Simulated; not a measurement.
**Single-point calculation of TaCuN₂**

System: TaCuN₂ (R-3m, 4 atoms in the cell).
Method: DFT PBE, scalar-relativistic, plane waves, PAW; levels and slopes on a dense k mesh at the converged density, no spin polarisation.

The structure derives from an entry of the Crystallography Open Database. Figures and captions count atoms from 1; the log counts them from 0 in places.

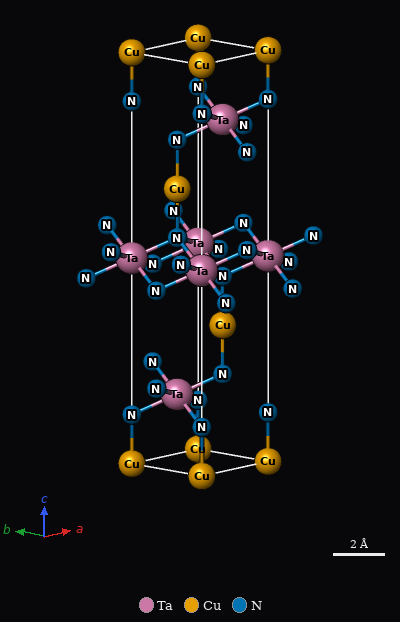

The structure as given in the input (ball-and-stick view of the cell 3 times as large as that of the calculation, set on its symmetry axes, seen at an oblique angle; bonded neighbours outside the cell are drawn too).

**Input**
```yaml
crystal:
  lattice:
    - [1.568, 0.90528522, 5.81266667]
    - [-1.568, 0.90528522, 5.81266667]
    - [0.0, -1.81057044, 5.81266667]
  atoms:
    - { symbol: Ta, position: [0.5, 0.5, 0.5] }
    - { symbol: Cu, position: [0.0, 0.0, 0.0] }
    - { symbol: "N", position: [0.119, 0.119, 0.119] }
    - { symbol: "N", position: [0.881, 0.881, 0.881] }
basis:
  ecutwfc: 420
kpoints:
  mp_grid: { grid: [18, 18, 18] }
hamiltonian:
  xc: pbe
scf:
  occupations: { method: gaussian, width: 0.05 }
output:
  forces: true
  eigenvalues: true
  eigenstates:
    nscf_kmesh: { grid: [18, 18, 18] }
    top_band: c6
    de_dk: true
    localisation: true
  stress: true
checkpoint:
  write: ck
  compress: false
  write_wavefunctions: false
  write_every: 100000
```

Hardware: 1 thread of Arm Neoverse V2, 24 GiB of memory available, shared host.

Command:
```bash
dft run input.yaml --threads 1 --pin off --max-ram 3072MiB --backend cpu --events-out ev --progress --plain --runs-dir out
```

**What the program printed**
```
basis.fft_grid_basis auto: the FFT boxes are laid along the combinations [[1, 0, -1], [0, 1, -1], [0, 0, 1]] of the cell's own vectors, 3.136, 3.136 and 6.088 Å long. The dense box has 24×24×45 points. Along the cell's own vectors, as sized, it would have 45×45×45, 3.52 times as many. Of the 12 symmetry operations that the crystal satisfies within crystal.symmetry.tolerance (time reversal apart; of a slab, those that keep its plane) the dense box along the cell's own vectors carries 12, and the one as laid loses 8 of those. basis.fft_grid_basis: typed keeps the cell's own vectors: state it where this run's energies or levels are differenced outside the engine with another run's, or held beside a run that keeps those vectors.
Engine: dft, aarch64-unknown-linux-gnu
Pseudopotentials: kind: paw
Pseudopotential: Ta, paw, valence charge 13, recommended cutoff 420 eV (normal), Ta.paw
Pseudopotential: Cu, paw, valence charge 19, recommended cutoff 420 eV (normal), Cu.paw
Pseudopotential: N, paw, valence charge 5, recommended cutoff 420 eV (normal), N.paw
Functional definition: PBE
  parameter kappa = 0.804
  parameter beta = 0.06672455060314922
  exchange = pbe_x(kappa = kappa, mu = beta*pi^2/3)
  correlation = pbe_c(beta = beta)
Crystal: 4 atoms, lattice volume = 49.506 Å³
Basis set: ecut = 420 eV, 973 PW (Γ), FFT grids on a1−a3, a2−a3, a3, exchange–correlation on 48×48×90 points (8 copies of the dense FFT grid, shifted against one another)
Bands: 26, of which v1, the nominal top of the filled ones, is band 21 counted from 1 (20 counted from 0)
Symmetry: 12 space group operations
Space group: R-3m (ITA 166), of the structure as read, at distance tolerance 3.7e-5 Å
k-points: 580 of 5832
Non-local potential: Ta, projectors of the file, l = 0: 3, l = 1: 2, l = 2: 2, l = 3: 1
Non-local potential: Cu, projectors of the file, l = 0: 3, l = 1: 2, l = 2: 3, l = 3: 1
Non-local potential: N, projectors of the file, l = 0: 2, l = 1: 2, l = 2: 1
PAW form: soft (Blöchl's): semilocal exchange-correlation on the pseudo side does not see the compensation charge
PAW one-centre angular grid: Ta, 590 points (default); XC on 64 Gauss nodes
PAW one-centre angular grid: Cu, 590 points (default); XC on 64 Gauss nodes
PAW one-centre angular grid: N, 110 points (default); XC on 64 Gauss nodes
Initial density: superposition of atomic densities (neutral atoms: chi_scale 0, normalization atom), corrected by the library's trained network
Initial wavefunctions: pseudopotential atomic-orbital guess
Functional: x = pbe(κ = 0.804, μ = 0.2195149727645171), c = pbe(β = 0.06672455060314922)
SCF iter   1: F=—  HF=-17325.998230 eV  |F-HF|=—  |Δ(HF+E_count)|=         —  Δρ=1.68e-3  dr2=9.11e-4  ethr=1.77e-3  ⟨swp⟩=6.0  Hψ=62302  notcnv=0
preconditioner: auto → none  [insulator: Δε(μ)=0.920 eV  Ē_g=8.554 eV  σ=0.050 eV  W_gap=1.00  n_scr=16 (ndim 8)  ℏωp=26.9 eV  f_vac=0.003  D(μ)=0.00/eV (n_scr^D=0)  ε∞_Penn≈10.9]
SCF iter   2: F=—  HF=-17326.000398 eV  |F-HF|=—  |Δ(HF+E_count)|=   2.17e-3  Δρ=6.75e-4  dr2=7.79e-5  ethr=2.17e-6  ⟨swp⟩=2.8  Hψ=29918  notcnv=0
SCF iter   3: F=—  HF=-17326.000730 eV  |F-HF|=—  |Δ(HF+E_count)|=   3.31e-4  Δρ=3.36e-4  dr2=2.06e-5  ethr=1.85e-7  ⟨swp⟩=2.0  Hψ=20934  notcnv=0
SCF iter   4: F=—  HF=-17326.000784 eV  |F-HF|=—  |Δ(HF+E_count)|=   5.47e-5  Δρ=1.25e-4  dr2=2.39e-6  ethr=4.90e-8  ⟨swp⟩=2.0  Hψ=21133  notcnv=0
SCF iter   5: F=—  HF=-17326.000789 eV  |F-HF|=—  |Δ(HF+E_count)|=   4.56e-6  Δρ=2.06e-5  dr2=4.24e-8  ethr=5.68e-9  ⟨swp⟩=2.0  Hψ=21238  notcnv=0
SCF iter   6: F=—  HF=-17326.000789 eV  |F-HF|=—  |Δ(HF+E_count)|=   2.62e-7  Δρ=3.13e-6  dr2=2.01e-9  ethr=1.01e-10  ⟨swp⟩=2.0  Hψ=23780  notcnv=0
SCF iter   7: F=—  HF=-17326.000789 eV  |F-HF|=—  |Δ(HF+E_count)|=   1.86e-9  Δρ=4.15e-7  dr2=3.72e-11  ethr=4.78e-12  ⟨swp⟩=2.0  Hψ=20823  notcnv=0
SCF iter   8: F=-17326.000789 eV  HF=-17326.000789 eV  |F-HF|=3.64e-12  |Δ(HF+E_count)|=  5.09e-11  Δρ=5.75e-8  dr2=6.69e-13  ethr=1.00e-12  ⟨swp⟩=9.0  Hψ=74472  notcnv=0
SCF 1 converged in 8 iterations: F = -17326.000789 eV  dr2 = 6.69e-13
  greatest PAW one-centre occupation: 1.000 electrons in one spin orbital (limit 2), on the Cu atom at site 1 (counted from 0), in its partial waves of l = 0
```

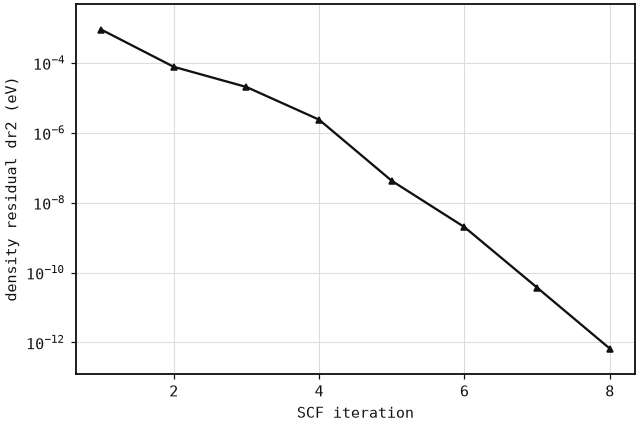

Convergence of the self-consistent field: density residual dr2 against the SCF iteration. The residual falls at every step.

```
NSCF: frozen V_eff on 580 k-points
SCF converged after 8 iterations
Free energy (F): -17326.000789 eV
Harris-Foulkes:  -17326.000789 eV  (|F-HF|=3.64e-12)
Internal energy: -17326.000789 eV  (E = F + TS)
E sigma→0 (E₀):  -17326.000789 eV
Fermi energy:    13.301126 eV
--- Per-component energies (eV) ---
  E_band       = -568.268660
  E_kinetic    = 935.107033
  E_local      = -6069.345007  (includes V_loc(G=0)·N_el)
  E_nonlocal   = 505.317590
  E_hartree    = 2574.906347
  E_xc         = -428.243130
  E_vxc        = -472.256172  (∫ρ·V_xc dr)
  E_paw        = -10322.180618  (= ΣΔE_a)
  E_vpaw       = -616.905353  (= ΣTr[D̂ρ^β])
  E_aug_tail   = 0.000530  (compensation charges beyond the density's cutoff)
  E_ewald      = -4521.563534
  E_smearing   = -0.000000  (= −TS)
  E_closure    = -0.000000  (closes the sum)
  Σ components = -17326.000789   (vs F -17326.000789, Δ=0.00e0)
--- Forces (eV/Å), atoms counted from 1 ---
  atom   1  Ta     0.00000000     0.00000000    -0.00000000
  atom   2  Cu    -0.00000000     0.00000000     0.00000000
  atom   3  N     -0.00000000     0.00000000    -6.56913898
  atom   4  N     -0.00000000    -0.00000000     6.56913898
  max |Σ_I F_I| component: 1.49e-17 eV/Å
--- Stress (GPa, compression-positive) ---
       31.821680       0.000000       0.000000
        0.000000      31.821680       0.000000
        0.000000       0.000000       9.305972
  P = ⅓ Tr σ = 24.3164 GPa (243.164 kbar)
--- Band table (eV; the first three rows and the last of 580) ---
  k-point 0: bands = ["-98.8967", "-56.3956", "-56.2308", "-56.2308", "-55.3266", "-22.0498", "-21.7309", "-21.7309", "-3.9342", "0.1351", "5.6891", "6.3208", "6.3208", "9.6732", "10.4234", "10.9596", "10.9596", "11.1953", "11.1953", "12.3842", "12.3842", "14.2555", "14.5508", "14.5508", "17.3520", "20.7201"]
  k-point 1: bands = ["-98.8967", "-56.3956", "-56.2310", "-56.2308", "-55.3254", "-22.0461", "-21.7558", "-21.7360", "-3.8568", "0.0607", "5.7466", "6.3445", "6.3806", "9.6853", "10.5142", "10.9488", "10.9713", "11.1838", "11.1921", "12.1109", "12.2119", "14.2869", "14.7230", "14.7566", "17.3801", "20.6355"]
  k-point 2: bands = ["-98.8967", "-56.3956", "-56.2315", "-56.2310", "-55.3220", "-22.0355", "-21.8267", "-21.7507", "-3.6327", "-0.1421", "5.9163", "6.4109", "6.5543", "9.7006", "10.6805", "10.9267", "11.0032", "11.1674", "11.1770", "11.5978", "11.8451", "14.3618", "15.0499", "15.2230", "17.4363", "20.3922"]
  k-point 579: bands = ["-98.8966", "-56.3956", "-56.2308", "-56.2308", "-55.3266", "-22.0502", "-21.7309", "-21.7309", "-3.8724", "-0.0976", "6.3509", "6.3509", "6.8165", "8.4229", "9.9919", "10.8206", "10.8206", "10.9691", "10.9691", "12.8379", "12.8379", "14.5135", "14.5135", "15.5352", "16.9827", "20.4682"]
--- Fermi surface from the table of eigenstates not read: on its mesh, or on one of the eight of every second point, the electrons fill whole bands (an insulator's do; a metal wants a denser output.eigenstates.nscf_kmesh) ---
```

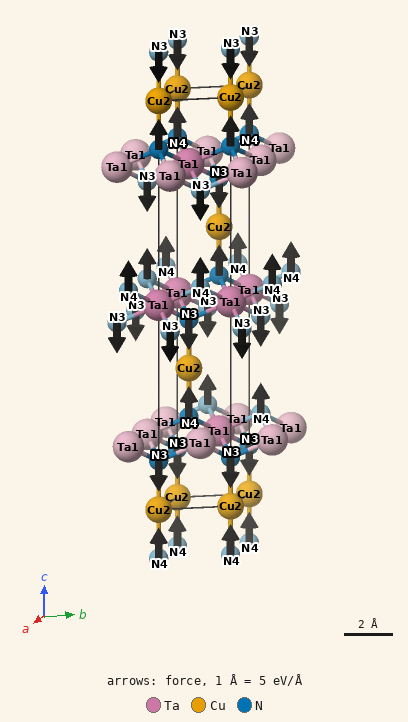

Forces on the atoms as black arrows (ball-and-stick view of the cell 3 times as large as that of the calculation, set on its symmetry axes, seen slightly off an axis; neighbours outside the cell are drawn fainter; atoms are numbered from 1 in the order of the input). The largest act on N3, N4 (6.57 eV/Å). The geometry is not a stationary point of this energy.

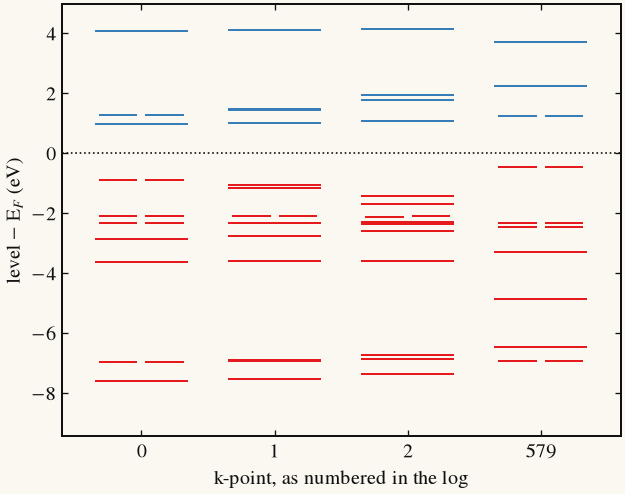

Kohn–Sham levels near the Fermi level (dotted) at the few k-points that the log prints; levels within 0.02 eV of each other stand side by side. Among these points the highest filled and lowest empty levels are 1.42 eV apart; the gap on the full mesh, 0.93 eV, has an edge at a point that isn't printed.

**Key numbers**

- outcome: converged
- space group (tolerance 0.01 Å): R-3m (166)
- electrons treated: 42
- free energy: −17326.0008 eV
- Fermi energy: 13.301 eV
- gap on the k-point mesh: 0.93 eV
- pressure: 24.32 GPa
- largest force (length of the vector): 6.569 eV/Å
- wall time: 58 s
- peak memory: 0.76 GiB

Spin–orbit coupling is left out, which matters for Ta.
